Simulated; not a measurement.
## Single-point calculation of Cu2Sb

System: Cu2Sb (6 atoms in the cell).
Method: DFT, PBE, plane waves, PAW, no spin polarisation.

The structure derives from an entry of the Crystallography Open Database. Figures and captions count atoms from 1; the log counts them from 0 in places.

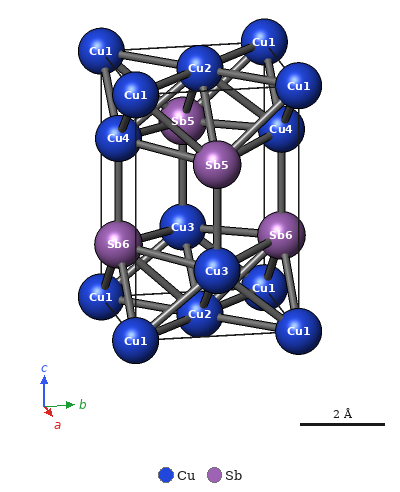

*The structure as given in the input (ball-and-stick view of the cell of the calculation, seen slightly off an axis; atoms are numbered from 1 in the order of the input). An atom can appear more than once, as a periodic image.*

Near neighbours in the periodic cell (some may lie outside the picture): Cu has 8 Cu at 2.57 to 2.82 Å and 4 Sb at 2.72 Å; Cu has 4 Cu at 2.57 Å and 5 Sb at 2.64 to 2.83 Å; Sb has 9 Cu at 2.64 to 2.83 Å.

Summary:

- outcome: converged
- space group (tolerance 0.01 Å): P4/nmm (129)
- electrons treated: 106
- free energy: −39469.5534 eV
- Fermi energy: 15.028 eV
- pressure: 3.21 GPa
- largest force (length of the vector): 0.023 eV/Å
- hardware: 4 threads of Arm Neoverse V2, 24 GiB of memory available, shared host
- wall time: 1.6 s (CPU time 5.8 s)
- peak memory: 0.46 GiB

Remarks:

Settings chosen away from the usual ones: kpoints.mp_grid.grid = [5, 5, 3]. These settings are looser than, or depart from, a standard set-up, so the numbers are not reference values for this system.

Input file:
```yaml
crystal:
  lattice:
    - [3.986891191397, 0.0, 0.0]
    - [0.0, 3.986891191397, 0.0]
    - [0.0, 0.0, 6.106622185273]
  atoms:
    - { symbol: Cu, position: [-3.392207748553e-36, -2.041606515333e-37, 0.0] }
    - { symbol: Cu, position: [0.5, 0.5, 0.0] }
    - { symbol: Cu, position: [5.653679580922e-37, 0.5, 0.2660896547436] }
    - { symbol: Cu, position: [0.5, 2.669793135435e-37, 0.7339103452564] }
    - { symbol: Sb, position: [1.696103874276e-36, 0.5, 0.6976527620832] }
    - { symbol: Sb, position: [0.5, -5.810726235947e-37, 0.3023472379168] }
basis:
  ecutwfc: 420
  ecutrho_ratio: 4
kpoints:
  mp_grid: { grid: [5, 5, 3] }
hamiltonian:
  xc: pbe
scf:
  occupations: { method: gaussian, width: 0.05 }
output:
  forces: true
  stress: true
  write_density: true
  write_potential: true
  elf: true
  volumetric_format: npy
```

Launched with:
```bash
dft run input.yaml --threads 4 --pin off --max-ram 8192MiB --backend cpu --events-out ev --progress --plain --runs-dir out
```

Output:
```
Engine: dft, aarch64-unknown-linux-gnu
Pseudopotentials: kind: paw
Pseudopotential: Cu, paw, valence charge 19, recommended cutoff 420 eV (normal), Cu.paw
Pseudopotential: Sb, paw, valence charge 15, recommended cutoff 420 eV (normal), Sb.paw
Functional definition: PBE
  parameter kappa = 0.804
  parameter beta = 0.06672455060314922
  exchange = pbe_x(kappa = kappa, mu = beta*pi^2/3)
  correlation = pbe_c(beta = beta)
Crystal: 6 atoms, lattice volume = 97.067 Å³
Basis set: ecut = 420 eV, 1901 PW (Γ), exchange–correlation on 54×54×90 points (8 copies of the dense FFT grid, shifted against one another)
Bands: 64, of which v1, the nominal top of the filled ones, is band 53 counted from 1 (52 counted from 0)
Symmetry: 16 space group operations
Space group: P4/nmm (ITA 129), of the structure as read, at distance tolerance 4.6e-5 Å
k-points: 12 of 75
Non-local potential: Cu, projectors of the file, l = 0: 3, l = 1: 2, l = 2: 3, l = 3: 1
Non-local potential: Sb, projectors of the file, l = 0: 2, l = 1: 2, l = 2: 2, l = 3: 2
PAW form: soft (Blöchl's): semilocal exchange-correlation on the pseudo side does not see the compensation charge
PAW one-centre angular grid: Cu, 590 points (default); XC on 64 Gauss nodes
PAW one-centre angular grid: Sb, 590 points (default); XC on 64 Gauss nodes
Initial density: superposition of atomic densities (neutral atoms: chi_scale 0, normalization atom), corrected by the library's trained network
Initial wavefunctions: pseudopotential atomic-orbital guess
Functional: x = pbe(κ = 0.804, μ = 0.2195149727645171), c = pbe(β = 0.06672455060314922)
SCF iter   1: F=—  HF=-39469.554835 eV  |F-HF|=—  |Δ(HF+E_count)|=         —  Δρ=3.43e-3  dr2=8.85e-3  ethr=1.77e-3  ⟨swp⟩=5.8  Hψ=2844  notcnv=0  defer=7
preconditioner: auto → Resta (q_TF=auto, 2.769 Å⁻¹)  ε∞=5.2  [insulator: Δε(μ)=0.091 eV  Ē_g=15.753 eV  σ=0.050 eV  W_gap=0.76  n_scr=36 (ndim 8)  ℏωp=32.4 eV  f_vac=0.007  D(μ)=3.74/eV (n_scr^D=36)  ε∞_Penn≈5.2]
SCF iter   2: F=—  HF=-39469.553651 eV  |F-HF|=—  |Δ(HF+E_count)|=   1.18e-3  Δρ=1.11e-3  dr2=1.16e-3  ethr=8.35e-6  ⟨swp⟩=2.1  Hψ=1193  notcnv=0  defer=22
SCF iter   3: F=—  HF=-39469.553493 eV  |F-HF|=—  |Δ(HF+E_count)|=   1.58e-4  Δρ=7.61e-4  dr2=4.79e-4  ethr=1.10e-6  ⟨swp⟩=2.2  Hψ=1091  notcnv=0  defer=22
SCF iter   4: F=—  HF=-39469.553453 eV  |F-HF|=—  |Δ(HF+E_count)|=   3.99e-5  Δρ=1.50e-4  dr2=2.12e-5  ethr=4.52e-7  ⟨swp⟩=2.0  Hψ=997  notcnv=0  defer=22
SCF iter   5: F=—  HF=-39469.553449 eV  |F-HF|=—  |Δ(HF+E_count)|=   4.33e-6  Δρ=6.43e-5  dr2=3.34e-6  ethr=2.00e-8  ⟨swp⟩=2.0  Hψ=1039  notcnv=0  defer=22
SCF iter   6: F=—  HF=-39469.553449 eV  |F-HF|=—  |Δ(HF+E_count)|=   8.84e-8  Δρ=3.79e-5  dr2=7.89e-7  ethr=3.15e-9  ⟨swp⟩=2.0  Hψ=989  notcnv=0  defer=22
SCF iter   7: F=-39469.553449 eV  HF=-39469.553449 eV  |F-HF|=1.09e-9  |Δ(HF+E_count)|=   1.86e-7  Δρ=7.10e-6  dr2=3.24e-8  ethr=9.43e-11  ⟨swp⟩=11.2  Hψ=5872  notcnv=0
SCF 1 converged in 7 iterations: F = -39469.553449 eV  dr2 = 3.24e-8
  greatest PAW one-centre occupation: 1.000 electrons in one spin orbital (limit 2), on the Cu atom at site 3 (counted from 0), in its partial waves of l = 0
```

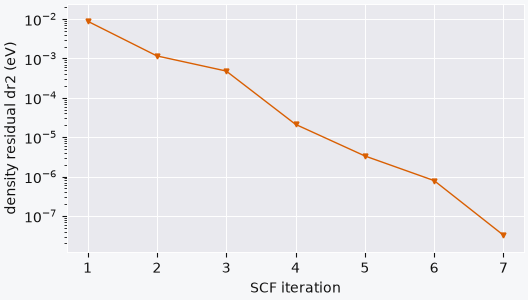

*Convergence of the self-consistent field: density residual dr2 against the SCF iteration.*

The residual falls at every step.

```
SCF converged after 7 iterations
Free energy (F): -39469.553449 eV
Harris-Foulkes:  -39469.553449 eV  (|F-HF|=1.09e-9)
Internal energy: -39469.548482 eV  (E = F + TS)
E sigma→0 (E₀):  -39469.550965 eV
Entropy (-TS):   -0.004967 eV (-0.828 meV/atom)
Fermi energy:    15.027723 eV
--- Per-component energies (eV) ---
  E_band       = -1798.471775
  E_kinetic    = 1617.016697
  E_local      = -22169.486210  (includes V_loc(G=0)·N_el)
  E_nonlocal   = 2297.097632
  E_hartree    = 9965.625028
  E_xc         = -635.484444
  E_vxc        = -655.496110  (∫ρ·V_xc dr)
  E_paw        = -15814.616030  (= ΣΔE_a)
  E_vpaw       = -2818.849032  (= ΣTr[D̂ρ^β])
  E_aug_tail   = 0.001095  (compensation charges beyond the density's cutoff)
  E_ewald      = -14729.702250
  E_smearing   = -0.004967  (= −TS)
  E_closure    = -0.000000  (closes the sum)
  Σ components = -39469.553449   (vs F -39469.553449, Δ=0.00e0)
--- Forces (eV/Å), atoms counted from 1 ---
  atom   1  Cu    -0.00000000     0.00000000     0.00000000
  atom   2  Cu     0.00000000     0.00000000     0.00000000
  atom   3  Cu     0.00000000     0.00000000    -0.02332657
  atom   4  Cu    -0.00000000     0.00000000     0.02332657
  atom   5  Sb    -0.00000000     0.00000000     0.01743742
  atom   6  Sb     0.00000000     0.00000000    -0.01743742
  max |Σ_I F_I| component: 3.47e-18 eV/Å
--- Stress (GPa, compression-positive) ---
        3.005010       0.000000      -0.000000
        0.000000       3.005010      -0.000000
       -0.000000      -0.000000       3.610736
  P = ⅓ Tr σ = 3.2069 GPa (32.069 kbar)
--- Band table (eV; the first three rows and the last of 12) ---
  k-point 0: bands = ["-98.1253", "-98.1231", "-97.8864", "-97.8863", "-55.5445", "-55.5405", "-55.4906", "-55.4906", "-55.4744", "-55.4744", "-55.2745", "-55.2732", "-55.2641", "-55.2641", "-55.2636", "-55.2636", "-14.2611", "-14.2547", "-14.2529", "-14.2441", "-14.2403", "-14.2403", "-14.2386", "-14.2288", "-14.2233", "-14.2233", "2.6300", "5.0327", "8.2611", "10.3187", "10.5791", "10.5791", "10.7660", "10.8294", "10.9519", "11.3552", "11.3552", "11.5559", "11.8959", "12.0228", "12.0228", "12.0237", "12.1118", "12.2802", "12.2802", "12.2909", "12.4450", "12.4589", "12.5684", "12.5684", "12.5732", "13.8810", "16.3133", "16.3133", "16.6471", "17.7389", "18.0568", "19.6873", "19.6873", "20.2054", "20.7416", "21.6407", "22.5958", "22.5958"]
  k-point 1: bands = ["-98.1253", "-98.1231", "-97.8864", "-97.8863", "-55.5445", "-55.5404", "-55.4906", "-55.4906", "-55.4744", "-55.4744", "-55.2744", "-55.2732", "-55.2641", "-55.2641", "-55.2636", "-55.2636", "-14.2604", "-14.2544", "-14.2536", "-14.2444", "-14.2397", "-14.2397", "-14.2385", "-14.2284", "-14.2239", "-14.2239", "3.0270", "4.1593", "9.0379", "10.0204", "10.5706", "10.5706", "10.7719", "10.9021", "11.3570", "11.4287", "11.4287", "11.4706", "11.7818", "11.7818", "11.8575", "11.9148", "11.9808", "11.9808", "12.1441", "12.2804", "12.4762", "12.5732", "12.7680", "13.5267", "13.5267", "13.6496", "15.2896", "15.2896", "16.4020", "17.7698", "18.2672", "19.1665", "19.3380", "20.7842", "20.7842", "23.2924", "23.2924", "23.4741"]
  k-point 2: bands = ["-98.1251", "-98.1233", "-97.8864", "-97.8863", "-55.5443", "-55.5410", "-55.4891", "-55.4891", "-55.4759", "-55.4759", "-55.2742", "-55.2731", "-55.2642", "-55.2641", "-55.2638", "-55.2637", "-14.2573", "-14.2551", "-14.2507", "-14.2481", "-14.2398", "-14.2363", "-14.2362", "-14.2285", "-14.2258", "-14.2242", "2.9755", "5.1557", "8.5907", "9.7846", "10.3334", "10.5506", "10.6022", "10.8325", "10.9800", "11.1461", "11.3531", "11.4416", "11.4519", "11.5566", "11.7934", "11.9609", "12.0701", "12.1648", "12.2194", "12.3205", "12.3280", "12.3957", "12.4903", "12.5293", "13.5395", "14.3170", "14.5681", "16.6259", "17.0956", "18.2022", "18.9034", "20.0577", "20.1505", "20.4802", "20.8711", "21.4730", "22.5033", "23.5250"]
  k-point 11: bands = ["-98.1242", "-98.1241", "-97.8864", "-97.8864", "-55.5434", "-55.5430", "-55.4924", "-55.4909", "-55.4741", "-55.4725", "-55.2728", "-55.2727", "-55.2649", "-55.2648", "-55.2636", "-55.2636", "-14.2574", "-14.2562", "-14.2445", "-14.2421", "-14.2404", "-14.2400", "-14.2269", "-14.2262", "-14.2255", "-14.2246", "5.0688", "5.3191", "8.7895", "9.1615", "9.5079", "10.3219", "10.5668", "10.7918", "10.8644", "11.1089", "11.2391", "11.3511", "11.3660", "11.4817", "11.5522", "11.6186", "12.0749", "12.1023", "12.1833", "12.3091", "12.3107", "12.4393", "12.4834", "12.6144", "12.7024", "12.9505", "13.0917", "13.7441", "16.1385", "16.8858", "18.6560", "19.2685", "19.9775", "20.8127", "22.0433", "23.1949", "25.0230", "25.7282"]
```

File rho_z.tsv:
```
# z_ang	rho[e/angstrom^3]
# format = dft-planar-average/11
# lattice	3.986891191	0.000000000	0.000000000
# lattice	0.000000000	3.986891191	0.000000000
# lattice	0.000000000	0.000000000	6.106622185
# sites	6
# site	29	-0.000000000	-0.000000000	0.000000000
# site	29	1.993445596	1.993445596	0.000000000
# site	29	0.000000000	1.993445596	1.624908989
# site	29	1.993445596	0.000000000	4.481713196
# site	51	0.000000000	1.993445596	4.260301835
# site	51	1.993445596	-0.000000000	1.846320351
0.000000	3.391129e0
0.135703	2.924731e0
0.271405	1.941202e0
0.407108	1.098238e0
0.542811	6.196059e-1
0.678514	4.068180e-1
0.814216	3.414984e-1
0.949919	3.751035e-1
1.085622	5.117854e-1
1.221324	8.155242e-1
1.357027	1.353442e0
1.492730	2.018105e0
1.628433	2.446411e0
1.764135	2.353791e0
1.899838	1.868836e0
2.035541	1.305654e0
2.171243	8.458861e-1
2.306946	5.314385e-1
2.442649	3.454249e-1
2.578352	2.477549e-1
2.714054	1.969241e-1
2.849757	1.696489e-1
2.985460	1.573715e-1
3.121162	1.573715e-1
3.256865	1.696489e-1
3.392568	1.969241e-1
3.528271	2.477549e-1
3.663973	3.454249e-1
3.799676	5.314385e-1
3.935379	8.458861e-1
4.071081	1.305654e0
4.206784	1.868836e0
4.342487	2.353791e0
4.478190	2.446411e0
4.613892	2.018105e0
4.749595	1.353442e0
4.885298	8.155242e-1
5.021000	5.117854e-1
5.156703	3.751035e-1
5.292406	3.414984e-1
5.428109	4.068180e-1
5.563811	6.196059e-1
5.699514	1.098238e0
5.835217	1.941202e0
5.970919	2.924731e0
```

File v_z.tsv:
```
# z_ang	v_es[eV]	v_tot[eV]
# format = dft-planar-average/11
# xc	pbe
# density_cutoff_ev	1680
# datasets	Cu=:simpson_from_first_knot:soft	Sb=:simpson_from_first_knot:soft
# lattice	3.986891191	0.000000000	0.000000000
# lattice	0.000000000	3.986891191	0.000000000
# lattice	0.000000000	0.000000000	6.106622185
# sites	6
# site	29	-0.000000000	-0.000000000	0.000000000
# site	29	1.993445596	1.993445596	0.000000000
# site	29	0.000000000	1.993445596	1.624908989
# site	29	1.993445596	0.000000000	4.481713196
# site	51	0.000000000	1.993445596	4.260301835
# site	51	1.993445596	-0.000000000	1.846320351
0.000000	2.824988e0	-9.817300e0
0.135703	3.186569e0	-9.330996e0
0.271405	4.277022e0	-7.909871e0
0.407108	6.044986e0	-5.705690e0
0.542811	8.221190e0	-3.106068e0
0.678514	1.015708e1	-8.584680e-1
0.814216	1.095219e1	4.793268e-2
0.949919	1.017616e1	-8.642497e-1
1.085622	8.351237e0	-3.059587e0
1.221324	6.345791e0	-5.590314e0
1.357027	4.670115e0	-7.816019e0
1.492730	3.527451e0	-9.409213e0
1.628433	2.967630e0	-1.021062e1
1.764135	2.997703e0	-1.016170e1
1.899838	3.630991e0	-9.240318e0
2.035541	4.868193e0	-7.488232e0
2.171243	6.620875e0	-5.043605e0
2.306946	8.641787e0	-2.222129e0
2.442649	1.062364e1	5.674695e-1
2.578352	1.236363e1	2.972675e0
2.714054	1.382650e1	4.868179e0
2.849757	1.494816e1	6.284329e0
2.985460	1.555014e1	7.053861e0
3.121162	1.555014e1	7.053861e0
3.256865	1.494816e1	6.284329e0
3.392568	1.382650e1	4.868179e0
3.528271	1.236363e1	2.972675e0
3.663973	1.062364e1	5.674695e-1
3.799676	8.641787e0	-2.222129e0
3.935379	6.620875e0	-5.043605e0
4.071081	4.868193e0	-7.488232e0
4.206784	3.630991e0	-9.240318e0
4.342487	2.997703e0	-1.016170e1
4.478190	2.967630e0	-1.021062e1
4.613892	3.527451e0	-9.409213e0
4.749595	4.670115e0	-7.816019e0
4.885298	6.345791e0	-5.590314e0
5.021000	8.351237e0	-3.059587e0
5.156703	1.017616e1	-8.642497e-1
5.292406	1.095219e1	4.793268e-2
5.428109	1.015708e1	-8.584680e-1
5.563811	8.221190e0	-3.106068e0
5.699514	6.044986e0	-5.705690e0
5.835217	4.277022e0	-7.909871e0
5.970919	3.186569e0	-9.330996e0
```
